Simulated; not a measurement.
# CaAl2SiO6 (C2): the host for defect calculations, part 4 of 4

Aim: the runs on the perfect crystal CaAl2SiO6 (C2) that a defect calculation needs first.

Plane-wave PAW DFT, PBEsol; relaxation of the host's cell and atoms; PAW set soft_1 (the session's first sound run).

So far. Step 3 (Dielectric tensors of the host): The principal values of the electronic dielectric tensor are 3.15, 3.19 and 3.29. The principal values of the static dielectric tensor are 8.94, 9.52 and 9.96.

## 7. Defect free supercell relaxed from displaced atoms

This step: plane-wave PAW DFT, PBEsol; relaxation of the defect-free supercell from random displacements, a test of the host's stability; PAW set soft_1.

pristine.rattled/input.yaml

```yaml
crystal:
  lattice:
    - [4.8125973616, -4.3113314834, 0.0068615684]
    - [4.8125973616, 4.3113314834, 0.0068615684]
    - [-2.9136820839, 0.0, 10.145623482]
  atoms:
    - { symbol: Ca, position: [0.3118398546, 0.6881601454, 0.0] }
    - { symbol: Ca, position: [0.6880770581, 0.3119229419, 0.25] }
    - { symbol: Al, position: [0.3848771246, 0.1853066669, 0.481190245] }
    - { symbol: Al, position: [0.8146933331, 0.6151228754, 0.018809755] }
    - { symbol: Al, position: [0.9112236237, 0.0887763763, 0.0] }
    - { symbol: Al, position: [0.0898031068, 0.9101968932, 0.25] }
    - { symbol: Si, position: [0.6130533011, 0.8055639368, 0.2664856427] }
    - { symbol: Si, position: [0.1944360632, 0.3869466989, 0.2335143572] }
    - { symbol: O, position: [0.1788532455, 0.0118181965, 0.4316840955] }
    - { symbol: O, position: [0.6437688049, 0.1002924557, 0.0375146412] }
    - { symbol: O, position: [0.3732243045, 0.3429620597, 0.36193747] }
    - { symbol: O, position: [0.9881818035, 0.8211467545, 0.0683159045] }
    - { symbol: O, position: [0.8997075443, 0.3562311951, 0.4624853588] }
    - { symbol: O, position: [0.6570379403, 0.6267756955, 0.13806253] }
    - { symbol: O, position: [0.8049743813, 0.9696755135, 0.3087568071] }
    - { symbol: O, position: [0.3733509694, 0.9048606044, 0.2219174548] }
    - { symbol: O, position: [0.6187650259, 0.6713323669, 0.3821684342] }
    - { symbol: O, position: [0.0303244865, 0.1950256187, 0.191243193] }
    - { symbol: O, position: [0.0951393956, 0.6266490306, 0.2780825452] }
    - { symbol: O, position: [0.3286676331, 0.3812349741, 0.1178315658] }
    - { symbol: Ca, position: [0.3118398546, 0.6881601454, 0.5] }
    - { symbol: Ca, position: [0.6880770581, 0.3119229419, 0.75] }
    - { symbol: Al, position: [0.3848771246, 0.1853066669, 0.981190245] }
    - { symbol: Al, position: [0.8146933331, 0.6151228754, 0.518809755] }
    - { symbol: Al, position: [0.9112236237, 0.0887763763, 0.5] }
    - { symbol: Al, position: [0.0898031068, 0.9101968932, 0.75] }
    - { symbol: Si, position: [0.6130533011, 0.8055639368, 0.7664856428] }
    - { symbol: Si, position: [0.1944360632, 0.3869466989, 0.7335143572] }
    - { symbol: O, position: [0.1788532455, 0.0118181965, 0.9316840955] }
    - { symbol: O, position: [0.6437688049, 0.1002924557, 0.5375146412] }
    - { symbol: O, position: [0.3732243045, 0.3429620597, 0.86193747] }
    - { symbol: O, position: [0.9881818035, 0.8211467545, 0.5683159045] }
    - { symbol: O, position: [0.8997075443, 0.3562311951, 0.9624853588] }
    - { symbol: O, position: [0.6570379403, 0.6267756955, 0.63806253] }
    - { symbol: O, position: [0.8049743813, 0.9696755135, 0.808756807] }
    - { symbol: O, position: [0.3733509694, 0.9048606044, 0.7219174548] }
    - { symbol: O, position: [0.6187650259, 0.6713323669, 0.8821684342] }
    - { symbol: O, position: [0.0303244865, 0.1950256187, 0.691243193] }
    - { symbol: O, position: [0.0951393956, 0.6266490306, 0.7780825452] }
    - { symbol: O, position: [0.3286676331, 0.3812349741, 0.6178315658] }
basis:
  ecutwfc: 420
  xc_grid: 2
hamiltonian:
  xc: pbesol
  pseudopotentials: { kind: paw, paw: { folder: soft_1 }, xc_functional: pbe }
kpoints:
  mp_grid: { grid: [1, 1, 1], shift: [0.25, 0.25, 0.25] }
scf:
  occupations: { method: fermi_dirac, width: 0.01 }
  max_iter: 80
output:
  forces: true
relax:
  f_tol: 0.01
  max_steps: 120
  random_displacement: { amplitude: 0.08, seed: 1380 }
checkpoint:
  write: "../pristine.rattled.run"
  compress: false
  write_wavefunctions: false
  write_every: 100000
```

The run is started by

```sh
> dft run input.yaml --threads 4 --pin off --max-ram 15073MiB --backend cpu --events-out ev --progress --plain --runs-dir out
```

Numbers of over 12 decimals in the logs are rounded to 6 here.

The log of the run:

```text
[...]
Crystal: 40 atoms, lattice volume = 421.189 Å³
Basis set: ecut = 420 eV, 8233 PW (Γ), exchange–correlation on 90×90×144 points (8 copies of the dense FFT grid, shifted against one another)
Bands: 152, of which v1, the nominal top of the filled ones, is band 112 counted from 1 (111 counted from 0)
Symmetry: 1 space group operations
k-points: 1
[...]
SCF iter   1: F=—  HF=-27395.271214 eV  |F-HF|=—  |Δ(HF+E_count)|=         —  Δρ=9.39e-2  dr2=5.36e1  ethr=3.10e-3  ⟨swp⟩=8.0  Hψ=776  notcnv=0  defer=16
[...]
SCF iter   9: F=-27376.883187 eV  HF=-27376.883187 eV  |F-HF|=1.29e-7  |Δ(HF+E_count)|=   6.27e-6  Δρ=1.99e-5  dr2=1.25e-6  ethr=1.12e-9  ⟨swp⟩=3.0  Hψ=572  notcnv=0
SCF 1 converged in 9 iterations: F = -27376.883187 eV  dr2 = 1.25e-6
[...]
relax step   1: F+E_penalty+E_count = -27376.88318699 eV  Δ(F+E_penalty+E_count) = +0.000e0 eV  max|allowed force component| = 5.660e0 eV/Å  Δτ_max = 0.0000 Å  (9 SCF iters, dr2 threshold 2.50e-6 eV, accepted)
[...]
relax step   2: F+E_penalty+E_count = -27378.56985504 eV  Δ(F+E_penalty+E_count) = -1.687e0 eV  max|allowed force component| = 3.577e0 eV/Å  Δτ_max = 0.0916 Å  (6 SCF iters, dr2 threshold 1.00e-4 eV, accepted)
relax step   3: F+E_penalty+E_count = -27379.49610360 eV  Δ(F+E_penalty+E_count) = -9.262e-1 eV  max|allowed force component| = 1.580e-1 eV/Å  Δτ_max = 0.1052 Å  (6 SCF iters, dr2 threshold 1.00e-4 eV, accepted)
relax step   4: F+E_penalty+E_count = -27379.51471323 eV  Δ(F+E_penalty+E_count) = -1.861e-2 eV  max|allowed force component| = 1.881e-2 eV/Å  Δτ_max = 0.0343 Å  (7 SCF iters, dr2 threshold 1.56e-6 eV, accepted)
SCF iter   1: F=—  HF=-27379.514903 eV  |F-HF|=—  |Δ(HF+E_count)|=         —  Δρ=2.72e-4  dr2=2.46e-4  ethr=2.12e-6  ⟨swp⟩=3.0  Hψ=294  notcnv=0  defer=31
[...]
SCF iter   5: F=-27379.514924 eV  HF=-27379.514924 eV  |F-HF|=4.33e-10  |Δ(HF+E_count)|=   2.48e-8  Δρ=3.85e-6  dr2=5.12e-8  ethr=4.46e-11  ⟨swp⟩=4.0  Hψ=488  notcnv=0
SCF 5 converged in 5 iterations: F = -27379.514924 eV  dr2 = 5.12e-8
relax step   5: F+E_penalty+E_count = -27379.51492388 eV  Δ(F+E_penalty+E_count) = -2.107e-4 eV  max|allowed force component| = 2.617e-3 eV/Å  Δτ_max = 0.0028 Å  (5 SCF iters, accepted)
SCF converged after 5 iterations
Free energy (F): -27379.514924 eV
[...]
Internal energy: -27379.514924 eV  (E = F + TS)
E sigma→0 (E₀):  -27379.514924 eV
Fermi energy:    9.539536 eV
[...]
--- Forces (eV/Å), atoms counted from 1 ---
  atom   1  Ca    -0.00052311    -0.00042794    -0.00040820
  atom   2  Ca     0.00090533     0.00115321    -0.00054968
  atom   3  Al     0.00048784     0.00017588     0.00100073
  atom   4  Al    -0.00056167     0.00095095     0.00066822
  atom   5  Al    -0.00004771     0.00006612     0.00027312
  atom   6  Al    -0.00090165    -0.00130174     0.00039753
  atom   7  Si     0.00067868    -0.00170602    -0.00107684
  atom   8  Si    -0.00087079     0.00058702    -0.00061996
  atom   9  O     -0.00254917    -0.00068369    -0.00140677
  atom  10  O     -0.00158006     0.00063941    -0.00070169
  atom  11  O      0.00158283    -0.00001364    -0.00002480
  atom  12  O      0.00261431    -0.00067580     0.00079102
  atom  13  O     -0.00011554     0.00059189    -0.00000021
  atom  14  O     -0.00197114     0.00033075     0.00072548
  atom  15  O      0.00120660    -0.00108688    -0.00023205
  atom  16  O     -0.00095378     0.00212393     0.00087923
  atom  17  O     -0.00211382     0.00001913    -0.00149414
  atom  18  O     -0.00027318    -0.00185551     0.00119685
  atom  19  O      0.00156924     0.00186247     0.00133288
  atom  20  O      0.00103178    -0.00065441     0.00079309
  atom  21  Ca    -0.00042858     0.00140285    -0.00070640
  atom  22  Ca     0.00013960     0.00107528     0.00128391
  atom  23  Al     0.00175297    -0.00002536    -0.00000330
  atom  24  Al    -0.00068649    -0.00038980     0.00001778
  atom  25  Al     0.00061811     0.00182184     0.00047408
  atom  26  Al     0.00064311    -0.00087655    -0.00009187
  atom  27  Si     0.00031056    -0.00092936    -0.00023876
  atom  28  Si    -0.00090883    -0.00157719     0.00071823
  atom  29  O     -0.00225309    -0.00050064    -0.00089418
  atom  30  O      0.00090302    -0.00021056    -0.00118554
  atom  31  O      0.00134830     0.00019545    -0.00034152
  atom  32  O      0.00100921    -0.00079709     0.00094189
  atom  33  O      0.00040926    -0.00028755     0.00042063
  atom  34  O     -0.00090048    -0.00031331    -0.00058014
  atom  35  O      0.00027818    -0.00130085    -0.00020375
  atom  36  O     -0.00138655     0.00196271    -0.00045420
  atom  37  O     -0.00099570    -0.00045177    -0.00105892
  atom  38  O     -0.00113841    -0.00113669     0.00005957
  atom  39  O      0.00162547     0.00257568    -0.00075426
  atom  40  O      0.00192355    -0.00037371     0.00104603
  max |Σ_I F_I| component: 1.22e-4 eV/Å
--- Relaxed structure (5 steps of the walk, 5 accepted, 0 SCFs on fresh bases) ---
  F+E_penalty+E_count = -27379.51492388 eV   max|allowed force component| = 2.617e-3 eV/Å
  atoms:
    - { symbol: Ca, position: [0.312705, 0.687390, 0.000785] }
    - { symbol: Ca, position: [0.689053, 0.310997, 0.250791] }
    - { symbol: Al, position: [0.385534, 0.184174, 0.482002] }
    - { symbol: Al, position: [0.815894, 0.614520, 0.019546] }
    - { symbol: Al, position: [0.912473, 0.087610, 0.000774] }
    - { symbol: Al, position: [0.090445, 0.909627, 0.250770] }
    - { symbol: Si, position: [0.614243, 0.804872, 0.267096] }
    - { symbol: Si, position: [0.195196, 0.385827, 0.234463] }
    - { symbol: O, position: [0.179525, 0.010674, 0.432581] }
    - { symbol: O, position: [0.644598, 0.098823, 0.037277] }
    - { symbol: O, position: [0.372993, 0.343376, 0.363609] }
    - { symbol: O, position: [0.989379, 0.820550, 0.068967] }
    - { symbol: O, position: [0.901281, 0.355475, 0.464304] }
    - { symbol: O, position: [0.656703, 0.627081, 0.137949] }
    - { symbol: O, position: [0.806138, 0.969016, 0.309154] }
    - { symbol: O, position: [0.374475, 0.904728, 0.223900] }
    - { symbol: O, position: [0.621197, 0.669254, 0.382140] }
    - { symbol: O, position: [0.031047, 0.193933, 0.192403] }
    - { symbol: O, position: [0.095321, 0.625590, 0.277632] }
    - { symbol: O, position: [0.330828, 0.378900, 0.119431] }
    - { symbol: Ca, position: [0.312734, 0.687371, 0.500789] }
    - { symbol: Ca, position: [0.689045, 0.311009, 0.750760] }
    - { symbol: Al, position: [0.385542, 0.184190, 0.982007] }
    - { symbol: Al, position: [0.815900, 0.614530, 0.519564] }
    - { symbol: Al, position: [0.912476, 0.087565, 0.500780] }
    - { symbol: Al, position: [0.090448, 0.909625, 0.750787] }
    - { symbol: Si, position: [0.614243, 0.804893, 0.767104] }
    - { symbol: Si, position: [0.195184, 0.385832, 0.734464] }
    - { symbol: O, position: [0.179530, 0.010686, 0.932592] }
    - { symbol: O, position: [0.644570, 0.098755, 0.537280] }
    - { symbol: O, position: [0.372992, 0.343385, 0.863608] }
    - { symbol: O, position: [0.989408, 0.820545, 0.568975] }
    - { symbol: O, position: [0.901284, 0.355486, 0.964268] }
    - { symbol: O, position: [0.656689, 0.627086, 0.637959] }
    - { symbol: O, position: [0.806149, 0.969025, 0.809148] }
    - { symbol: O, position: [0.374479, 0.904758, 0.723922] }
    - { symbol: O, position: [0.621165, 0.669265, 0.882138] }
    - { symbol: O, position: [0.031053, 0.193925, 0.692414] }
    - { symbol: O, position: [0.095326, 0.625597, 0.777657] }
    - { symbol: O, position: [0.330802, 0.378891, 0.619420] }
```

Run time: 14 s. Hardware: 4 threads of Arm Neoverse V1, shared host; peak memory 0.67 GiB; 53 s of CPU time.

The steps of the relaxation:

```tsv
step	energy less that of the first step (eV)	largest force component (eV/Å)
1	0.0000	5.6595
2	-1.6867	3.5775
3	-2.6129	0.1580
4	-2.6315	0.0188
5	-2.6317	0.0026
```

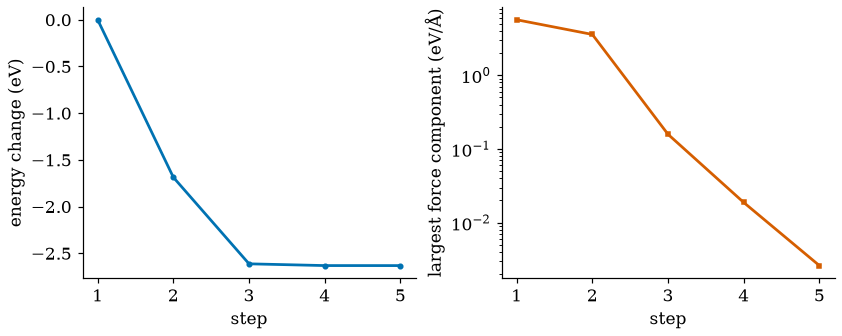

Energy and largest force along the relaxation.

The atoms that moved most (Å, from the sites as typed, ahead of the random displacement, the mean shift of all atoms taken out):

```tsv
atom	dx	dy	dz	length
O17	0.004	-0.012	-0.008	0.015
O20	-0.004	-0.011	0.008	0.015
O40	-0.004	-0.011	0.008	0.015
O37	0.004	-0.011	-0.008	0.014
O31	-0.002	0.011	0.009	0.014
O14	0.002	0.011	-0.009	0.014
O11	-0.002	0.011	0.009	0.014
O34	0.002	0.011	-0.009	0.014
```

The relaxed structure:

```xyz
40
Lattice="4.8126 -4.3113 0.0069 4.8126 4.3113 0.0069 -2.9137 0.0000 10.1456" Properties=species:S:1:pos:R:3 pbc="T T T"
Ca    4.8108    1.6154    0.0148
Ca    4.0821   -1.6299    2.5513
Al    1.3374   -0.8681    4.8941
Al    6.8271   -0.8682    0.2081
Al    4.8107   -3.5563    0.0147
Al    4.0823    3.5318    2.5511
Si    6.0514    0.8219    2.7196
Si    2.1131    0.8219    2.3828
O    -0.3451   -0.7280    4.3901
O     3.4692   -2.3530    0.3833
O     2.3882   -0.1277    3.6940
O     8.5095   -0.7279    0.7121
O     4.6954   -2.3532    4.7193
O     5.7764   -0.1277    1.4084
O     7.6423    0.7022    3.1487
O     5.5039    2.2861    2.2804
O     5.0970    0.2072    3.8859
O     0.5221    0.7023    1.9536
O     2.6605    2.2862    2.8217
O     3.0677    0.2073    1.2166
Ca    3.3540    1.6152    5.0877
Ca    2.6254   -1.6298    7.6238
Al   -0.1194   -0.8681    9.9670
Al    5.3702   -0.8682    5.2811
Al    3.3537   -3.5565    5.0876
Al    2.6254    3.5317    7.6241
Si    4.5946    0.8220    7.7925
Si    0.6562    0.8219    7.4556
O    -1.8018   -0.7279    9.4630
O     2.0119   -2.3532    5.4561
O     0.9314   -0.1276    8.7668
O     7.0528   -0.7280    5.7850
O     3.2388   -2.3531    9.7917
O     4.3195   -0.1276    6.4813
O     6.1856    0.7022    8.2215
O     4.0472    2.2862    7.3534
O     3.6400    0.2074    8.9587
O    -0.9347    0.7022    7.0265
O     1.2037    2.2862    7.8948
O     1.6107    0.2073    6.2893
```

The relaxation ends 66 meV an atom lower than the displaced start, with a largest force component of 0.0026 eV/Å.

## 8. What came out

```yaml
primitive_cell_vectors_lengths: 6.461, 6.461, 5.278 Å
electronic_dielectric_constant: principal values (3.15, 3.19, 3.29)
static_dielectric_constant: principal values (8.94, 9.52, 9.96)
gap_on_the_k_mesh_of_the_response_run_pbesol: 4.64 eV
supercell_relaxed_in_its_symmetry_less_the_displaced_and_relaxed_one: 0.000 eV
energy_an_atom_at_one_point_at_less_that_on_the_dense_mesh: 0.002 eV
```

Step 7: The energy fell by 2.632 eV from the randomly displaced start; against the sites as typed, O17 ends farthest off, by 0.01 Å, once the mean shift is taken out. The displaced cell ends within 0.01 eV of the symmetric one relaxed in its symmetry, so no lower structure shows in this supercell. The k-mesh can miss the band edges, so this gap is an upper bound at this level. All at zero temperature.

[Logs are printed without paths, hosts, clocks, repeated set-up lines and the standing remarks that a program may print on its own settings, such as how far it seeks lower states.]

[Hosts, paths, dates, database ids (printed as entryN), source tags and the programs' standing remarks are cut or masked in the printed files.]

[Runs of the host that timed out are not shown.]

[For some hosts the program warned that the k-mesh of the response run may be too coarse for force constants and the static dielectric constant; such warnings are not always shown.]
